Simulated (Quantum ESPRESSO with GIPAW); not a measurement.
# 35Cl and 89Y NMR of YCl3, calculated

Aim: the magnetic shielding of every site in YCl3.

Program: Quantum ESPRESSO with GIPAW 8.0dev (patched build). Level of theory: DFT, PBEsol, plane-wave PAW (pslibrary 1.0.0 recipes), scalar-relativistic, GIPAW; a patched development version of the program. Results are calculated unless marked as measured.

### 1. Set-up

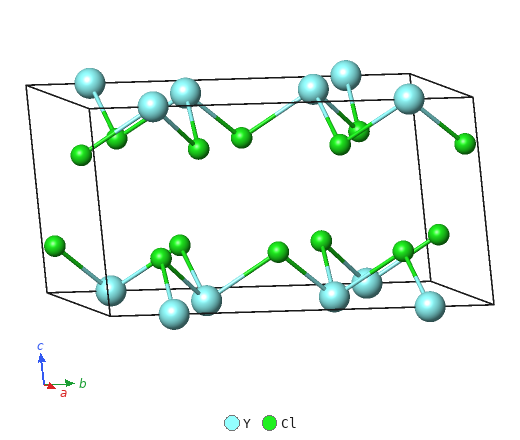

The cell as given, slightly off an axis (yttrium teal, chlorine green). This picture shows the conventional cell, with its axes. Some periodic images of atoms are drawn too.

Structure file:

```cif
data_structure
_symmetry_space_group_name_H-M 'C2/m'
_symmetry_Int_Tables_number 12
_cell_length_a 6.9200
_cell_length_b 11.9400
_cell_length_c 6.4400
_cell_angle_alpha 90.000
_cell_angle_beta 111.000
_cell_angle_gamma 90.000
_cell_volume 496.76
loop_
_atom_site_label
_atom_site_type_symbol
_atom_site_symmetry_multiplicity
_atom_site_Wyckoff_symbol
_atom_site_fract_x
_atom_site_fract_y
_atom_site_fract_z
_atom_site_occupancy
Y1 Y 4 g 0.50000 0.33352 0.00000 1
Cl1 Cl 8 j 0.23506 0.81566 0.75856 1
Cl2 Cl 4 i 0.79325 0.00000 0.75182 1
```

The cell is an entry of the Crystallography Open Database; it need not be the form that is stable at ambient conditions.

This structure had its atoms relaxed beforehand (DFT, PBEsol, plane-wave PAW (pslibrary 1.0.0 recipes), Quantum ESPRESSO with GIPAW), starting from the database entry, since shieldings follow bond lengths closely.

### 2. The SCF step

GIPAW is a response on top of the ground state, so the wavefunctions come first. Their errors pass straight into the induced current, hence the tight threshold. No empty states are asked for: the response is solved without them. The mesh has a spacing of 0.37 Å⁻¹ at most. The PAW files were made with ld1.x from the pslibrary 1.0.0 recipes, with GIPAW reconstruction switched on.

Input file run_scf.py:

```python
from ase import Atoms
from ase.calculators.espresso import Espresso, EspressoProfile

atoms = Atoms(
    ['Y', 'Y', 'Cl', 'Cl', 'Cl', 'Cl', 'Cl', 'Cl'],
    cell=[
        [3.46000000, -5.97000000, 0.00000000],
        [3.46000000, 5.97000000, 0.00000000],
        [-2.30788960, 0.00000000, 6.01225795],
    ],
    scaled_positions=[
        [0.16648479, 0.83351520, 0.00000000],
        [0.83351520, 0.16648479, 0.00000000],
        [0.41939289, 0.05072213, 0.75855586],
        [0.94927787, 0.58060711, 0.24144414],
        [0.58060711, 0.94927787, 0.24144414],
        [0.05072213, 0.41939289, 0.75855586],
        [0.79325231, 0.79325231, 0.75182056],
        [0.20674769, 0.20674769, 0.24817944],
    ],
    pbc=True,
)
atoms.calc = Espresso(
    profile=EspressoProfile(command='mpirun -np 4 pw.x -nk 4', pseudo_dir='./'),
    pseudopotentials={
        'Y': 'Y.pbesol-spn-kjpaw_psl.1.0.0-gipaw.UPF',
        'Cl': 'Cl.pbesol-n-kjpaw_psl.1.0.0-gipaw.UPF',
    },
    input_data={
        'control': {'calculation': 'scf', 'prefix': 'x', 'outdir': './tmp/'},
        'system': {'ecutwfc': 55, 'ecutrho': 330, 'nbnd': 32},
        'electrons': {'conv_thr': 1.0e-10, 'mixing_beta': 0.7, 'electron_maxstep': 100},
    },
    kpts=(3, 3, 3),
    koffset=(0, 0, 0),
)
print('energy', atoms.get_potential_energy(), 'eV')
```

ASE writes espresso.pwi from it and starts pw.x, whose log goes to espresso.pwo.

Input file espresso.pwi:

```
&CONTROL
   calculation      = 'scf'
   outdir           = './tmp/'
   prefix           = 'x'
   pseudo_dir       = './'
/
&SYSTEM
   nbnd             = 32
   ecutwfc          = 55
   ecutrho          = 330
   ntyp             = 2
   nat              = 8
   ibrav            = 0
/
&ELECTRONS
   electron_maxstep = 100
   conv_thr         = 1e-10
   mixing_beta      = 0.7
/
&IONS
/
&CELL
/
&FCP
/
&RISM
/
ATOMIC_SPECIES
Y 88.90584 Y.pbesol-spn-kjpaw_psl.1.0.0-gipaw.UPF
Cl 35.45 Cl.pbesol-n-kjpaw_psl.1.0.0-gipaw.UPF

K_POINTS automatic
3 3 3  0 0 0

CELL_PARAMETERS angstrom
3.46000000000000 -5.97000000000000 0.00000000000000
3.46000000000000 5.97000000000000 0.00000000000000
-2.30788960000000 0.00000000000000 6.01225795000000

ATOMIC_POSITIONS angstrom
Y 3.4599999654 3.9821715477 0.0000000000  
Y 3.4599999654 -3.9821715477 0.0000000000  
Cl -0.1240652111 -2.2009644372 4.5606334998  
Cl 4.7361756111 -2.2009644372 1.4516244502  
Cl 4.7361756111 2.2009644372 1.4516244502  
Cl -0.1240652111 2.2009644372 4.5606334998  
Cl 3.7541871337 0.0000000000 4.5201391388  
Cl 0.8579232663 -0.0000000000 1.4921188112
```

On the command line:

```bash
python run_scf.py
```

Log:

```text
Warning: card &CELL ignored
Warning: card &FCP ignored
Warning: card &RISM ignored

     using ibrav=0 with symmetry is DISCOURAGED, use correct ibrav instead

     bravais-lattice index     =            0
     lattice parameter (alat)  =      13.0395  a.u.
     unit-cell volume          =    1676.1568 (a.u.)^3
     number of atoms/cell      =            8
     number of atomic types    =            2
     number of electrons       =        64.00
     number of Kohn-Sham states=           32
     kinetic-energy cutoff     =      55.0000  Ry
     charge density cutoff     =     330.0000  Ry
     scf convergence threshold =      1.0E-10
     mixing beta               =       0.7000
     number of iterations used =            8  plain     mixing
     Exchange-correlation= SLA-PW-PSX-PSC
                           (   1   4  10   8   0   0   0)
[...]
Y                11.00    88.90584     Y ( 1.00)
     Cl                7.00    35.45000     Cl( 1.00)

      4 Sym. Ops., with inversion, found
[...]
number of k points=    10
[...]
Dense  grid:   169633 G-vectors     FFT dimensions: (  75,  75,  72)

     Smooth grid:    92363 G-vectors     FFT dimensions: (  64,  64,  60)

     Check: negative core charge=   -0.000002

     Initial potential from superposition of free atoms

     starting charge      63.9924, renormalised to      64.0000
     Starting wfcs are   50 randomized atomic wfcs

     Self-consistent Calculation

     iteration #  1     ecut=    55.00 Ry     beta= 0.70
     Davidson diagonalization with overlap
     ethr =  1.00E-02,  avg # of iterations =  1.0

     Threshold (ethr) on eigenvalues was too large:
     Diagonalizing with lowered threshold

     Davidson diagonalization with overlap
     ethr =  3.98E-04,  avg # of iterations =  2.0

     total energy              =   -1025.98248863 Ry
     estimated scf accuracy    <       0.24663304 Ry

     iteration #  2     ecut=    55.00 Ry     beta= 0.70
     Davidson diagonalization with overlap
     ethr =  3.85E-04,  avg # of iterations =  3.1

     total energy              =   -1026.05018793 Ry
     estimated scf accuracy    <       0.07520705 Ry

     iteration #  3     ecut=    55.00 Ry     beta= 0.70
[...]
total energy              =   -1026.06467157 Ry
     estimated scf accuracy    <       0.00225531 Ry

[...]
total energy              =   -1026.06589304 Ry
[...]
iteration # 10     ecut=    55.00 Ry     beta= 0.70
     Davidson diagonalization with overlap
     ethr =  9.40E-13,  avg # of iterations =  6.6

     total energy              =   -1026.06589304 Ry
     estimated scf accuracy    <          3.9E-09 Ry

     iteration # 11     ecut=    55.00 Ry     beta= 0.70
     Davidson diagonalization with overlap
     ethr =  9.40E-13,  avg # of iterations =  4.9

     End of self-consistent calculation
     [one-electron energies left out]

!    total energy              =   -1026.06589304 Ry
     total all-electron energy =    -19064.663021 Ry
     estimated scf accuracy    <          2.8E-11 Ry

     The total energy is the sum of the following terms:
     one-electron contribution =    -144.10321685 Ry
     hartree contribution      =      94.47138718 Ry
     xc contribution           =     -99.95875803 Ry
     ewald contribution        =    -217.43645087 Ry
     one-center paw contrib.   =    -659.03885448 Ry

     convergence has been achieved in  11 iterations
[...]
JOB DONE.
```

The job ended after 60 s (4 MPI ranks of Arm Neoverse V1, shared host; peak memory 1.2 GiB).

It converged in 11 cycles to an estimated accuracy of 3e-11 Ry, on 10 irreducible k-points.

### 3. GIPAW: job nmr

The job finds the current that a weak uniform field induces (applied as a long wave, q_gipaw) and the field that this current makes at each nucleus. On atoms with p or d valence electrons much of the paramagnetic part arises close to the nucleus, where the PAW partial waves rebuild the true states. pawproj makes the reconstruction use the PAW data sets' own projectors.

Input file nmr.in:

```
&inputgipaw
  job = 'nmr'
  prefix = 'x'
  tmp_dir = './tmp/'
  restart_mode = 'from_scratch'
  verbosity = 'low'
  q_gipaw = 0.01
  spline_ps = .true.
  conv_threshold = 1.0d-11
  use_nmr_macroscopic_shape = .false.
  pawproj(1) = .true.
  pawproj(2) = .true.
/
```

On the command line:

```bash
mpirun -np 4 gipaw.x -in nmr.in > nmr.out
```

Log:

```text
[banner, memory and clock lines left out]
[a note of our patched build left out]

     Parallelizing q-star over 1 images

     IMPORTANT: XC functional enforced from input :
     Exchange-correlation= PBESOL
                           (   1   4  10   8   0   0   0)
     Any further DFT definition will be discarded
     Please, verify this is what you really want

     Check: negative core charge=   -0.000002
[...]
projs nearly linearly dependent: l=0  n1,n2= 1, 2  s=  0.99281050
[...]
alpha_pv=     80.8185 eV

     spline_ps is .false., expect some extrapolation errors

     q-space interpolation up to    66.00 Rydberg

     GIPAW job: nmr
     NMR macroscopic correction: no
[...]
Computing the magnetic susceptibility     isolve=0    ethr=  0.1000E-10
     Starting from scratch
     k-point #    1 of    10      pool #  1    cpu time:       1.7
[...]
End of magnetic susceptibility calculation

     f-sum rule (1st term):
           -71.2362         -0.0000         -0.0005
            -0.0000        -71.2354         -0.0000
            -0.0006          0.0000        -71.2307

     f-sum rule (2nd term):
            -0.9411         -0.0000         -0.0001
            -0.0000         -0.9414         -0.0000
            -0.0001          0.0000         -0.9462

     f-sum rule (should be   -72.1743):
           -72.1773         -0.0000         -0.0006
            -0.0000        -72.1768         -0.0000
            -0.0007          0.0000        -72.1768

[... susceptibilities left out ...]
     Contributions to the NMR chemical shifts: -------------------------------

     Macroscopic shape contribution in ppm:                    0.00
             0.0000          0.0000          0.0000
             0.0000          0.0000          0.0000
             0.0000          0.0000          0.0000

     Core contribution in ppm:

     Atom  1  Y   pos: (  0.501436  0.577111  0.000000)  core sigma:        3553.05
     Atom  2  Y   pos: (  0.501436 -0.577111  0.000000)  core sigma:        3553.05
     Atom  3  Cl  pos: ( -0.017980 -0.318972  0.660944)  core sigma:        1049.87
     Atom  4  Cl  pos: (  0.686384 -0.318972  0.210375)  core sigma:        1049.87
     Atom  5  Cl  pos: (  0.686384  0.318972  0.210375)  core sigma:        1049.87
     Atom  6  Cl  pos: ( -0.017980  0.318972  0.660944)  core sigma:        1049.87
     Atom  7  Cl  pos: (  0.544071  0.000000  0.655075)  core sigma:        1049.87
     Atom  8  Cl  pos: (  0.124333 -0.000000  0.216243)  core sigma:        1049.87

     Bare contribution in ppm:

     Atom  1  Y   pos: (  0.501436  0.577111  0.000000)  bare sigma:          30.39
[...]
Atom  2  Y   pos: (  0.501436 -0.577111  0.000000)  bare sigma:          30.39
[...]
Atom  3  Cl  pos: ( -0.017980 -0.318972  0.660944)  bare sigma:          46.49
[...]
Atom  4  Cl  pos: (  0.686384 -0.318972  0.210375)  bare sigma:          46.49
[...]
Atom  5  Cl  pos: (  0.686384  0.318972  0.210375)  bare sigma:          46.49
[...]
Atom  6  Cl  pos: ( -0.017980  0.318972  0.660944)  bare sigma:          46.49
[...]
Atom  7  Cl  pos: (  0.544071  0.000000  0.655075)  bare sigma:          46.50
[...]
Atom  8  Cl  pos: (  0.124333 -0.000000  0.216243)  bare sigma:          46.50
[...]
Diamagnetic contribution in ppm:

     Atom  1  Y   pos: (  0.501436  0.577111  0.000000)  dia sigma:         -28.20
[...]
Atom  2  Y   pos: (  0.501436 -0.577111  0.000000)  dia sigma:         -28.20
[...]
Atom  3  Cl  pos: ( -0.017980 -0.318972  0.660944)  dia sigma:          -8.01
[...]
Atom  4  Cl  pos: (  0.686384 -0.318972  0.210375)  dia sigma:          -8.01
[...]
Atom  5  Cl  pos: (  0.686384  0.318972  0.210375)  dia sigma:          -8.01
[...]
Atom  6  Cl  pos: ( -0.017980  0.318972  0.660944)  dia sigma:          -8.01
[...]
Atom  7  Cl  pos: (  0.544071  0.000000  0.655075)  dia sigma:          -8.01
[...]
Atom  8  Cl  pos: (  0.124333 -0.000000  0.216243)  dia sigma:          -8.01
[...]
Paramagnetic contribution in ppm:

     Atom  1  Y   pos: (  0.501436  0.577111  0.000000)  para sigma:       -2427.00
[...]
Atom  2  Y   pos: (  0.501436 -0.577111  0.000000)  para sigma:       -2427.00
[...]
Atom  3  Cl  pos: ( -0.017980 -0.318972  0.660944)  para sigma:        -707.63
[...]
Atom  4  Cl  pos: (  0.686384 -0.318972  0.210375)  para sigma:        -707.63
[...]
Atom  5  Cl  pos: (  0.686384  0.318972  0.210375)  para sigma:        -707.63
[...]
Atom  6  Cl  pos: ( -0.017980  0.318972  0.660944)  para sigma:        -707.63
[...]
Atom  7  Cl  pos: (  0.544071  0.000000  0.655075)  para sigma:        -708.40
[...]
Atom  8  Cl  pos: (  0.124333 -0.000000  0.216243)  para sigma:        -708.40
[...]
Paramagnetic US occ-occ contribution in ppm:

     Atom  1  Y   pos: (  0.501436  0.577111  0.000000)  para_oo sigma:          -4.88
[...]
Atom  2  Y   pos: (  0.501436 -0.577111  0.000000)  para_oo sigma:          -4.88
[...]
Atom  3  Cl  pos: ( -0.017980 -0.318972  0.660944)  para_oo sigma:           0.81
[...]
Atom  4  Cl  pos: (  0.686384 -0.318972  0.210375)  para_oo sigma:           0.81
[...]
Atom  5  Cl  pos: (  0.686384  0.318972  0.210375)  para_oo sigma:           0.81
[...]
Atom  6  Cl  pos: ( -0.017980  0.318972  0.660944)  para_oo sigma:           0.81
[...]
Atom  7  Cl  pos: (  0.544071  0.000000  0.655075)  para_oo sigma:           0.84
[...]
Atom  8  Cl  pos: (  0.124333 -0.000000  0.216243)  para_oo sigma:           0.84
[...]
Paramagnetic US L_R Q_R contribution in ppm:

     Atom  1  Y   pos: (  0.501436  0.577111  0.000000)  para_lq sigma:         987.50
[...]
Atom  2  Y   pos: (  0.501436 -0.577111  0.000000)  para_lq sigma:         987.50
[...]
Atom  3  Cl  pos: ( -0.017980 -0.318972  0.660944)  para_lq sigma:         161.95
[...]
Atom  4  Cl  pos: (  0.686384 -0.318972  0.210375)  para_lq sigma:         161.95
[...]
Atom  5  Cl  pos: (  0.686384  0.318972  0.210375)  para_lq sigma:         161.95
[...]
Atom  6  Cl  pos: ( -0.017980  0.318972  0.660944)  para_lq sigma:         161.95
[...]
Atom  7  Cl  pos: (  0.544071  0.000000  0.655075)  para_lq sigma:         162.11
[...]
Atom  8  Cl  pos: (  0.124333 -0.000000  0.216243)  para_lq sigma:         162.11
[...]
Total NMR chemical shifts in ppm: ---------------------------------------
     (adopting the Simpson convention for anisotropy and asymmetry)-----------

     Atom  1  Y   pos: (  0.501436  0.577111  0.000000)  Total sigma:        2110.87
          2146.0023          0.0000          4.5056
             0.0000       2149.7804          0.0000
             4.3732          0.0000       2036.8298

     Y       1    anisotropy:   -111.33    eta:    0.0485
[...]
Atom  2  Y   pos: (  0.501436 -0.577111  0.000000)  Total sigma:        2110.87
[... its tensor is left out ...]
     Atom  3  Cl  pos: ( -0.017980 -0.318972  0.660944)  Total sigma:         543.48
           576.9926        -51.9005        -18.3184
           -53.7470        513.8279        -28.3063
            -7.2320        -14.7884        539.6263

     Cl      3    anisotropy:   -103.82    eta:    0.8342
[...]
Atom  4  Cl  pos: (  0.686384 -0.318972  0.210375)  Total sigma:         543.48
[... its tensor is left out ...]
     Atom  5  Cl  pos: (  0.686384  0.318972  0.210375)  Total sigma:         543.48
[... its tensor is left out ...]
     Atom  6  Cl  pos: ( -0.017980  0.318972  0.660944)  Total sigma:         543.48
[... its tensor is left out ...]
     Atom  7  Cl  pos: (  0.544071  0.000000  0.655075)  Total sigma:         542.91
           476.6078          0.0000         44.7627
            -0.0000        614.6739          0.0000
            23.5123          0.0000        537.4388

     Cl      7    anisotropy:   -122.41    eta:    0.7589
[...]
Atom  8  Cl  pos: (  0.124333 -0.000000  0.216243)  Total sigma:         542.91
[... its tensor is left out ...]
```

It took 9 min on 4 MPI ranks; peak memory 0.71 GiB.

(Part 1 of 2 ends here.)

[Banner, clock, file and message-heading lines were taken out of the pw.x and gipaw.x logs.]

[Logs are printed without paths, hosts, clocks, repeated set-up lines and the standing remarks that a program may print on its own settings, such as how far it seeks lower states.]

[Hosts, paths, dates, database ids (printed as entryN), source tags and the programs' standing remarks are cut or masked in the printed files.]

[Where no reference line passes its bar on scatter, no shift is given, so a measured shift of this compound may stand uncompared.]
